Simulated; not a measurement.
## Formation energy and levels of the substitutional impurity Lu_Li in LiF (Fm-3m)

Wanted: the transition levels of a substitutional impurity in LiF (Fm-3m), from a cell of 54 host atoms with 1 Li taken out and 1 Lu put in.

Main program and level: unnamed code; place-levels on PBEsol runs: charge-transition levels and formation energies with image-charge correction and potential alignment at the atomic sites; PAW set soft_1.

## (1) Set-up

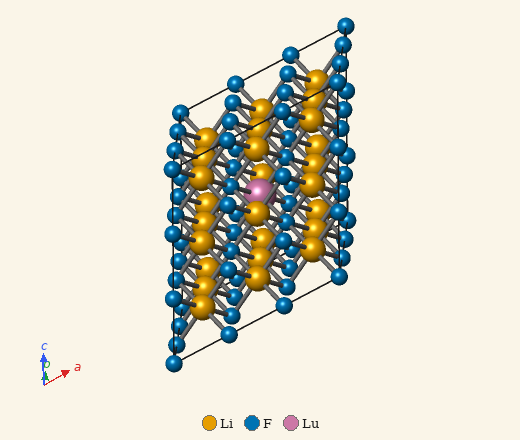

Start, viewed slightly off an axis; lithium orange, fluorine blue, lutetium pink. Bonds to atoms that aren't drawn are left out. Some periodic images of atoms are drawn too.

The cell holds 54 atoms: 26 Li, 27 F and 1 Lu. Cell: a = 8.499 Å, b = 8.499 Å, c = 8.499 Å, α = 60.0°, β = 60.0°, γ = 60.0°. It derives from LiF (space group Fm-3m). Nearest the centre at fractional (0.667, 0.667, 0.333): Lu51 at 0.00 Å, F28 at 2.00 Å, F34 at 2.00 Å, F32 at 2.00 Å, F44 at 2.00 Å, F46 at 2.00 Å, F50 at 2.00 Å, Li13 at 2.83 Å.

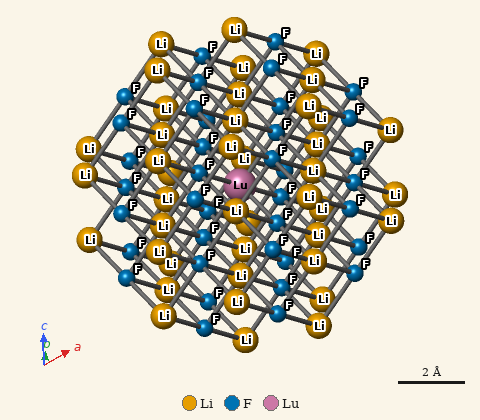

The atoms within 5 Å of the centre.

As a file:

```xyz
54
Lattice="0.0000 6.0099 6.0099 6.0099 0.0000 6.0099 6.0099 6.0099 0.0000" Properties=species:S:1:pos:R:3 pbc="T T T"
Li    0.0000    0.0000    0.0000
F     2.0033    2.0033    2.0033
Li    2.0033    2.0033    0.0000
F     4.0066    4.0066    2.0033
Li    4.0066    4.0066    0.0000
F     6.0099    6.0099    2.0033
Li    2.0033    0.0000    2.0033
F     4.0066    2.0033    4.0066
Li    4.0066    2.0033    2.0033
F     6.0099    4.0066    4.0066
Li    6.0099    4.0066    2.0033
F     8.0132    6.0099    4.0066
Li    4.0066    0.0000    4.0066
F     6.0099    2.0033    6.0099
Li    6.0099    2.0033    4.0066
F     8.0132    4.0066    6.0099
Li    8.0132    4.0066    4.0066
F    10.0165    6.0099    6.0099
Li    0.0000    2.0033    2.0033
F     2.0033    4.0066    4.0066
Li    2.0033    4.0066    2.0033
F     4.0066    6.0099    4.0066
Li    4.0066    6.0099    2.0033
F     6.0099    8.0132    4.0066
Li    2.0033    2.0033    4.0066
F     4.0066    4.0066    6.0099
Li    4.0066    4.0066    4.0066
F     6.0099    6.0099    6.0099
Li    6.0099    6.0099    4.0066
F     8.0132    8.0132    6.0099
Li    4.0066    2.0033    6.0099
F     6.0099    4.0066    8.0132
Li    6.0099    4.0066    6.0099
F     8.0132    6.0099    8.0132
Li    8.0132    6.0099    6.0099
F    10.0165    8.0132    8.0132
Li    0.0000    4.0066    4.0066
F     2.0033    6.0099    6.0099
Li    2.0033    6.0099    4.0066
F     4.0066    8.0132    6.0099
Li    4.0066    8.0132    4.0066
F     6.0099   10.0165    6.0099
Li    2.0033    4.0066    6.0099
F     4.0066    6.0099    8.0132
Li    4.0066    6.0099    6.0099
F     6.0099    8.0132    8.0132
Li    6.0099    8.0132    6.0099
F     8.0132   10.0165    8.0132
Li    4.0066    4.0066    8.0132
F     6.0099    6.0099   10.0165
Lu    6.0099    6.0099    8.0132
F     8.0132    8.0132   10.0165
Li    8.0132    8.0132    8.0132
F    10.0165   10.0165   10.0165
```

Screening for the image-charge correction: ε∞ = 2.09, ε0 = 9.46, from a response run on this crystal (DFPT, PBEsol) at that run's own cell.

The cell's shortest repeat is 8.5 Å.

## (2) Charge states

A transition level is the Fermi level at which two charge states cost the same, so each charge needs its own total energy, at its own relaxed structure.

Each atom starts 0.05 Å or so off its site in a random direction: a symmetric start keeps its symmetry, and would miss off-centre moves and Jahn–Teller distortions. Forces are taken at one point at (¼, ¼, ¼). The cell holds 1 electron more than the neutral one, with a uniform background that keeps it neutral on the whole. The electron count is odd, so at least one spin is unpaired; this run locks the moment at 1 μB.

The sampling was tested on the host first: at the k-points planned (1x1x1 shifted 0.25 0.25 0.25) its energy lies 0.006 eV an atom from the dense-mesh value, under the bound of 0.02 eV set for this test; that bounds the host's error, not the defect's.

One of the inputs; charge, spin and start change from state to state.

qm1_M1.relax/input.yaml reads:

```yaml
crystal:
  lattice:
    - [0.0, 2.00329385, 2.00329385]
    - [2.00329385, 0.0, 2.00329385]
    - [2.00329385, 2.00329385, 0.0]
  atoms:
    - { symbol: Li, position: [0.0, 0.0, 0.0] }
    - { symbol: F, position: [0.5, 0.5, 0.5] }
  supercell: [3, 3, 3]
  defects: [{ substitution: { at: 50, symbol: Lu } }]
total_charge: -1
basis:
  ecutwfc: 420
  xc_grid: 2
hamiltonian:
  xc: pbesol
  pseudopotentials: { kind: paw, paw: { folder: soft_1 }, xc_functional: pbe }
kpoints:
  mp_grid: { grid: [1, 1, 1], shift: [0.25, 0.25, 0.25] }
magnetization:
  spin_polarized: true
  initial_magnetization: 1
  spin_locking: { lock_magnetization: hard }
scf:
  occupations: { method: fixed }
  max_iter: 60
output:
  forces: true
  charged_corrections: { epsilon: 2.09, static_epsilon: 9.46 }
relax:
  f_tol: 0.02
  max_steps: 80
  random_displacement: { amplitude: 0.05, seed: 57 }
checkpoint:
  write: "../qm1_M1.relax.run"
  compress: false
  write_wavefunctions: true
  write_every: 100000
```

The run is started by

```sh
> dft run input.yaml --threads 4 --pin off --max-ram 7536MiB --backend cpu --events-out ev --progress --plain --runs-dir out
```

The relaxed structure is kept and the sampling changed to a 2×2×2 shifted mesh.

The run of this state that the levels use, under PBEsol:

qm1_M1.point/input.yaml reads:

```yaml
crystal:
  checkpoint: "../qm1_M1.relax.run"
  host: checkpoint
total_charge: -1
basis:
  ecutwfc: 420
  xc_grid: 2
hamiltonian:
  xc: pbesol
  pseudopotentials: { kind: paw, paw: { folder: soft_1 }, xc_functional: pbe }
kpoints:
  mp_grid: { grid: [2, 2, 2], shift: [0.5, 0.5, 0.5] }
magnetization:
  spin_polarized: true
  initial_magnetization: 1
  spin_locking: { lock_magnetization: hard }
scf:
  occupations: { method: fermi_dirac, width: 0.01 }
  max_iter: 60
output:
  forces: true
  eigenvalues: true
  charged_corrections:
    epsilon: 2.09
    static_epsilon: 9.46
    defect_position: [0.666667, 0.666667, 0.333333]
  eigenstates: { localisation: true }
  populations: true
  efg: {}
checkpoint:
  read: "../qm1_M1.relax.run"
  write: "../qm1_M1.point.run"
  compress: false
  write_wavefunctions: false
  write_every: 100000
```

Relaxations under PBEsol at one point at (¼, ¼, ¼); times on 4 threads of Arm Neoverse V1, shared host:

| charge | moment (μB) | occupations | outcome | steps | largest displacement against the far atoms (Å) | time |
| --- | --- | --- | --- | --- | --- | --- |
| −1 | 1 | fixed | converged | 18 | 0.84 | 4.2 min |
| 0 | 0 | fixed | converged | 20 | 0.48 | 94 s |
| +1 | 1 | fixed | converged | 14 | 0.32 | 2.6 min |
| +2 | 0 | fixed | converged | 5 | 0.17 | 28 s |

Single points under PBEsol at a 2×2×2 shifted mesh; times on 4 threads of Arm Neoverse V1, shared host:

| charge | moment (μB) | occupations | outcome | time |
| --- | --- | --- | --- | --- |
| −1 | 1 | fermi-dirac | converged | 74 s |
| 0 | 0 | fermi-dirac | converged | 36 s |
| +1 | 1 | fermi-dirac | converged | 71 s |
| +2 | 0 | fermi-dirac | converged | 29 s |

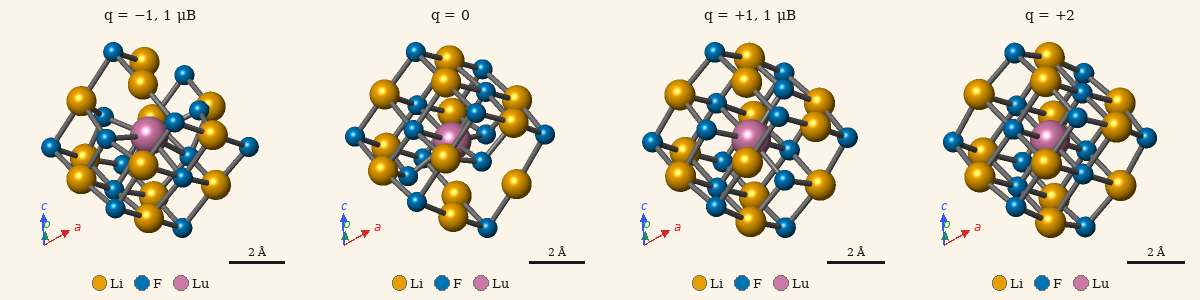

The structures near the centre after relaxation with PBEsol, by charge.

Distances (Å) from Lu51 to the nearest atoms after relaxation with PBEsol:

| charge | moment (μB) | 1. | 2. | 3. | 4. | 5. | 6. |
| --- | --- | --- | --- | --- | --- | --- | --- |
| −1 | 1 | F 2.10 | F 2.14 | F 2.26 | F 2.33 | F 2.35 | F 2.42 |
| 0 | 0 | F 2.11 | F 2.11 | F 2.12 | F 2.27 | F 2.27 | F 2.28 |
| +1 | 1 | F 2.12 | F 2.12 | F 2.12 | F 2.17 | F 2.17 | F 2.18 |
| +2 | 0 | F 2.09 | F 2.09 | F 2.09 | F 2.09 | F 2.09 | F 2.09 |

## (3) place-levels, PBEsol

A charged cell interacts with its images and the background, and its potential has another zero than the host's. place-levels removes the first by a point-charge model, screened by the static dielectric constant since the ions have relaxed around the charge, and the second by comparing potentials at atoms far from the defect.

The host is a run of the defect-free crystal in the same cutoffs, grids and k-points, so that basis and sampling errors cancel in part in the differences. The host is run in a cell of 2 atoms on a matching mesh. Its band edges are searched through the zone by a band path, so the gap is smaller than, or equal to, that on the mesh. Chemical potentials are energies per atom of Li (bcc) and Lu (hcp), run with the same functional and cutoff.

levels.point.yaml reads:

```yaml
host:
  run: host.point.run
states: [qm1_M1.point.run, q0.point.run, qp1_M1.point.run, qp2.point.run]
geometry_from:
  qm1_M1.point.run: qm1_M1.relax.run
  q0.point.run: q0.relax.run
  qp1_M1.point.run: qp1_M1.relax.run
  qp2.point.run: qp2.relax.run
chemical_potentials:
  Li:
    energy: -202.997011
    dataset: <sha256 of the dataset>
  Lu:
    energy: -14612.10159
    dataset: "<sha256 of the dataset>"
epsilon: 2.09
static_epsilon: 9.46
vertical:
  - { from: qm1_M1.point.run, to: qm1_M1.point_neutral.run }
  - { from: qp1_M1.point.run, to: qp1_M1.point_neutral.run }
  - { from: qp2.point.run, to: qp2.point_neutral.run }
```

The run is started by

```sh
> dft place-levels levels.point.yaml -- --threads 4 --pin off --max-ram 7536MiB
```

Numbers of over 12 decimals in the logs are rounded to 6 here.

Output:

```text
[... repeated set-up lines and file paths are left out, and long positions are rounded to six places ...]
(+2/+1) 6.948 eV above the valence edge, 2.109 eV under the conduction edge
(+1/0) 7.697 eV above the valence edge, 1.361 eV under the conduction edge
(0/-1) 9.026 eV above the valence edge, 0.032 eV under the conduction edge
formation energy of charge +2: -8.084 eV with the Fermi level at the valence edge
formation energy of charge +1: -1.136 eV with the Fermi level at the valence edge
formation energy of charge 0: +6.560 eV with the Fermi level at the valence edge
formation energy of charge -1: +15.586 eV with the Fermi level at the valence edge
vertical -1 to 0: no energy, since no alignment is typed
  the change from vertical[0].from (qm1_M1.point.run) to vertical[0].to (qm1_M1.point_neutral.run): by its potential at epsilon 2.09 it stands at 0.686 0.657 0.443, with an rms radius of about 1.9 Å (0.9 1.2 1.2 Å across the planes of the cell's vectors); [...]
vertical +1 to 0: no energy, since no alignment is typed
  the change from vertical[1].from (qp1_M1.point.run) to vertical[1].to (qp1_M1.point_neutral.run): by its potential at epsilon 2.09 it stands at 0.689 0.570 0.356, with an rms radius of about 2.6 Å (1.2 1.9 1.2 Å across the planes of the cell's vectors); [...]
vertical +2 to 0: no energy, since no alignment is typed
  the change from vertical[2].from (qp2.point.run) to vertical[2].to (qp2.point_neutral.run): by its potential at epsilon 2.09 it stands at 0.667 0.666 0.334, with an rms radius of about 2.8 Å (1.6 1.6 1.6 Å across the planes of the cell's vectors); [...]
  edges by pbesol, gap 9.057 eV; the host is sampled to repeats of 17.00 Å
  the defect's cells are sampled to repeats of 17.00 Å, like sampling
  charge +2: -41596.3362 eV with its correction of +3.003 eV, at epsilon 9.46, aligned at sites: +0.9210 eV, mean over 21 atomic sites at or beyond 4.25 Å from the defect at [0.6667, 0.6667, 0.3333], with +0.000000 for the charge's moments and without [...]
  charge +1: -41588.3916 eV with its correction of +1.182 eV, at epsilon 9.46, aligned at sites: +0.8916 eV, mean over 21 atomic sites at or beyond 4.25 Å from the defect at [0.6667, 0.6667, 0.3333], with +0.000000 for the charge's moments and without [...]
  charge 0: +0.000 eV for its dipole among its images, +0.000 omitted
  charge -1: -41569.6759 eV with its correction of -0.537 eV, at epsilon 9.46, aligned at sites: +0.8270 eV, mean over 21 atomic sites at or beyond 4.25 Å from the defect at [0.6667, 0.6667, 0.3333], with +0.000000 for the charge's moments and without [...]
  of states[3] (qp2.point.run): it parts from the run at its places by a charge that spreads by about 1.6 Å along one vector (1.2 Å or more is wide), by its potential at epsilon 2.09, taken for that of held ions (one typed too small widens it), where the cell [...]
  of states[2] (qp1_M1.point.run): it parts from the run at its places by a charge that spreads by about 1.9 Å along one vector (1.2 Å or more is wide), by its potential at epsilon 2.09, taken for that of held ions (one typed too small widens it), where the [...]
  of states[1] (q0.point.run): its alignment with the host at atomic sites is doubtful: the cell is too small to show whether the defect's potential has decayed: take a larger one
  of states[0] (qm1_M1.point.run): its alignment with the host at atomic sites is doubtful: the cell is too small to show whether the defect's potential has decayed: take a larger one; [...]
  of vertical[1].from (qp1_M1.point.run): it parts from the run at its places by a charge that spreads by about 1.9 Å along one vector (1.2 Å or more is wide), by its potential at epsilon 2.09, taken for that of held ions (one typed too small widens it), [...]
  of vertical[2].from (qp2.point.run): it parts from the run at its places by a charge that spreads by about 1.6 Å along one vector (1.2 Å or more is wide), by its potential at epsilon 2.09, taken for that of held ions (one typed too small widens it), where [...]
  vertical[2].to (qp2.point_neutral.run): levels filled in part (TS 0.011 eV): its energy is of no whole electron's
```

Run time: 0.46 s. Hardware: 4 threads of Arm Neoverse V1, shared host.

Levels between the charges placed, in eV above the valence top:

|  | gap (eV) | (+2/+1) | (+1/0) | (0/−1) |
| --- | --- | --- | --- | --- |
| PBEsol | 9.06 | 6.95 | 7.70 | 9.03 |

Corrections by state:

| charge | moment (μB) | image terms and alignment (eV) | band filling (eV) | ε used | over the lowest of its charge, as the program ranks them, band filling apart (eV) |
| --- | --- | --- | --- | --- | --- |
| +2 | 0.0 | 3.003 | - | 9.46 | 0.000 |
| +1 | 1.0 | 1.182 | - | 9.46 | 0.000 |
| 0 | 0.0 | 0.000 | - | - | 0.000 |
| −1 | 1.0 | -0.537 | - | 9.46 | 0.000 |

The charged structures listed were also run neutral, and place-levels reads from each pair, by the potential or the spins, how wide the charge is by which they differ; that can be the carrier of either run.

| charge | rms radius (Å) | spread where it is widest against the cell (Å) | wide from (Å) | reading |
| --- | --- | --- | --- | --- |
| +2 | 2.8 | 1.61 | 1.20 | wide |
| +1 | 2.6 | 1.89 | 1.20 | wide |
| −1 | 1.9 | 1.19 | 1.20 | narrow |

The neutral runs of these pairs need not share the spin of the lowest neutral state, and very wide values only mean spread over the cell.

From the program's caveats on the states, each cut to its opening words:

- charge +2: it parts from the run at its places by a charge that spreads by about 1.6 Å along one vector (1.2 Å or more is wide), by its potential at epsilon 2.09, taken [...]
- charge +2, +1 (1 μB), 0, −1 (1 μB): its alignment with the host at atomic sites is doubtful: the cell is too small to show whether the defect's potential has decayed: take a larger one
- charge +1 (1 μB): it parts from the run at its places by a charge that spreads by about 1.9 Å along one vector (1.2 Å or more is wide), by its potential at epsilon 2.09, taken [...]
- charge −1 (1 μB): the far atoms show a dipole or second moment of the defect's charge, for which the correction takes or leaves out 0.635 eV: further moments aren't read, and [...]

The host's formation energy from the elements is -2.957 eV per atom; it sets how far the chemical potentials can move.

Limit set by the element alone; other compounds of these elements are not counted. Chemical potentials from the elements' reference states: F 0.00 eV, Li -5.91 eV, Lu 0.00 eV. Formation energy by charge state (F-rich; gap 9.06 eV):

| charge | at valence top (eV) | at conduction bottom (eV) | correction included (eV) |
| --- | --- | --- | --- |
| +2 | -14.00 | 4.12 | 3.00 |
| +1 | -7.05 | 2.01 | 1.18 |
| 0 | 0.65 | 0.65 | 0.00 |
| −1 | 9.67 | 0.61 | -0.54 |

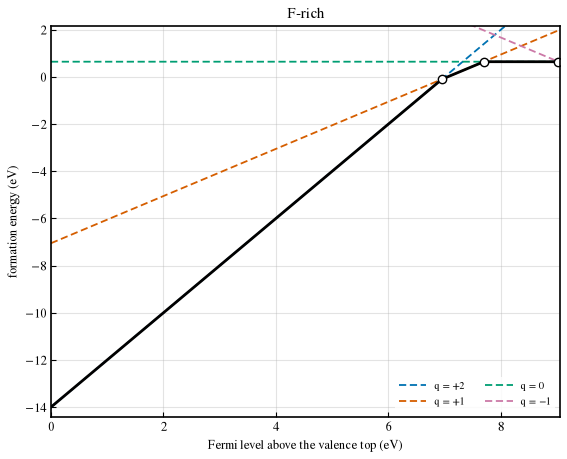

Formation energy against Fermi level; the thick line follows the lowest charge state and circles mark the transition levels.

Limit set by the element alone; other compounds of these elements are not counted. Chemical potentials from the elements' reference states: Li 0.00 eV, F -5.91 eV, Lu 0.00 eV. Formation energy by charge state (Li-rich; gap 9.06 eV):

| charge | at valence top (eV) | at conduction bottom (eV) | correction included (eV) |
| --- | --- | --- | --- |
| +2 | -8.08 | 10.03 | 3.00 |
| +1 | -1.14 | 7.92 | 1.18 |
| 0 | 6.56 | 6.56 | 0.00 |
| −1 | 15.59 | 6.53 | -0.54 |

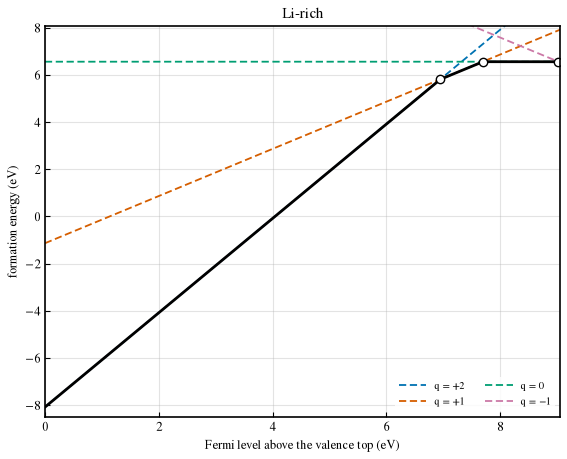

Formation energy against Fermi level; the thick line follows the lowest charge state and circles mark the transition levels.

Charge transition levels, in eV, zero at the valence-band top of the host:

|  | conduction bottom | valence top |
| --- | --- | --- |
| Lu_Li | 9.06 | 0.00 |

|  | level | energy (eV) |
| --- | --- | --- |
| Lu_Li | (+2/+1) | 6.95 |
| Lu_Li | (+1/0) | 7.70 |
| Lu_Li | (0/−1) | 9.03 |

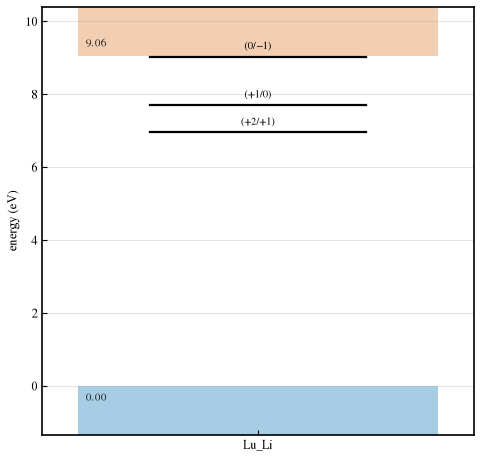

Charge transition levels. Shaded: valence and conduction bands.

## (4) Effect of the sampling

The relaxations' own energies give the levels at their sampling, for comparison.

levels.relax_mesh.yaml reads:

```yaml
host:
  run: host.relax.run
states: [qm1_M1.relax.run, q0.relax.run, qp1_M1.relax.run, qp2.relax.run]
chemical_potentials:
  Li:
    energy: -202.997011
    dataset: <sha256 of the dataset>
  Lu:
    energy: -14612.10159
    dataset: "<sha256 of the dataset>"
```

The run is started by

```sh
> dft place-levels levels.relax_mesh.yaml -- --threads 4 --pin off --max-ram 7536MiB
```

Output:

```text
(+2/+1) 6.889 eV above the valence edge, 2.160 eV under the conduction edge
(+1/0) 7.563 eV above the valence edge, 1.485 eV under the conduction edge
(0/-1) 8.997 eV above the valence edge, 0.051 eV under the conduction edge
formation energy of charge +2: -8.077 eV with the Fermi level at the valence edge
formation energy of charge +1: -1.188 eV with the Fermi level at the valence edge
formation energy of charge 0: +6.376 eV with the Fermi level at the valence edge
formation energy of charge -1: +15.373 eV with the Fermi level at the valence edge
  edges by pbesol, gap 9.049 eV; the host is sampled to repeats of 8.50 Å
[... the lines on each state left out ...]
```

It took 0.14 s on 4 threads.

Levels between neighbouring charges, in eV above the valence top:

|  | gap (eV) | (+2/+1) | (+1/0) | (0/−1) |
| --- | --- | --- | --- | --- |
| one point at (¼, ¼, ¼) | 9.05 | 6.89 | 7.56 | 9.00 |
| a 2×2×2 shifted mesh | 9.06 | 6.95 | 7.70 | 9.03 |

Going from one point at (¼, ¼, ¼) to a 2×2×2 shifted mesh moves the levels that carry no band-filling term by up to 0.13 eV and formation energies against the elements by up to 0.21 eV.

## (5) Summary of results

| Item | Value |
| --- | --- |
| gap of the host | 9.06 eV (PBEsol) |
| level (plus 2/plus 1) | 6.95 eV above the valence top |
| level (plus 1/0) | 7.70 eV above the valence top |
| level (0/minus 1) | 9.03 eV above the valence top |
| lowest of the charges placed, just above the valence top (0.02 eV) | +2 |
| lowest of the charges placed, just below the conduction bottom (0.02 eV) | −1 |
| lowest formation energy at mid-gap of the charges run, F-rich | -4.94 eV |
| lowest formation energy at mid-gap of the charges run, Li-rich | 0.97 eV |

What this shows: Of the charges placed (−1, 0, +1 and +2), the lowest changes at 6.95 eV (+2/+1), 7.70 eV (+1/0) and 9.03 eV (0/−1) above the valence top, in a gap of 9.06 eV. (0/−1) lies nearer to a band edge than the share of the finite-size correction in it (0.54 eV), and that correction holds for a localised charge alone. (0/−1) lies 0.03 eV from a band edge, less than the doubt on such levels. Charges above +2 and below −1 were not placed, so these runs say nothing of levels that involve them. States placed: +2 at 0 μB; +1 at 1 μB; 0 at 0 μB; −1 at 1 μB. Other spin states or structures, where not listed, weren't placed. Corrections reach 3.0 eV, so the cell is small for these charges and their levels are rough. Lu is taken at its element; compounds, which aren't counted here, bound the chemical potentials and would shift these formation energies. Going from one point at (¼, ¼, ¼) to a 2×2×2 shifted mesh moves the levels that carry no band-filling term by up to 0.13 eV and formation energies against the elements by up to 0.21 eV. The program doubts the alignment of potentials for at least one state, a sign that the cell is small. What this leaves open: the images are only 8.5 Å apart; PBEsol makes the gap too small and tends to spread out bound carriers; where a gas molecule sets a chemical potential or the host's formation energy, its binding is uncorrected; spin–orbit coupling, which can matter with heavy atoms, is left out.

[Logs are printed without paths, hosts, clocks, repeated set-up lines and the standing remarks that a program may print on its own settings, such as how far it seeks lower states.]

[Hosts, paths, dates, database ids (printed as entryN), source tags and the programs' standing remarks are cut or masked in the printed files.]

[Where a table of states has a column of steps, it counts the stored structures, which are thinned; the runs took as many ionic steps or more.]

[A defect's name tells the site on which it was built; relaxed atoms can leave that site.]

[For some hosts the program warned that the k-mesh of the response run may be too coarse for force constants and the static dielectric constant; such warnings are not shown here.]
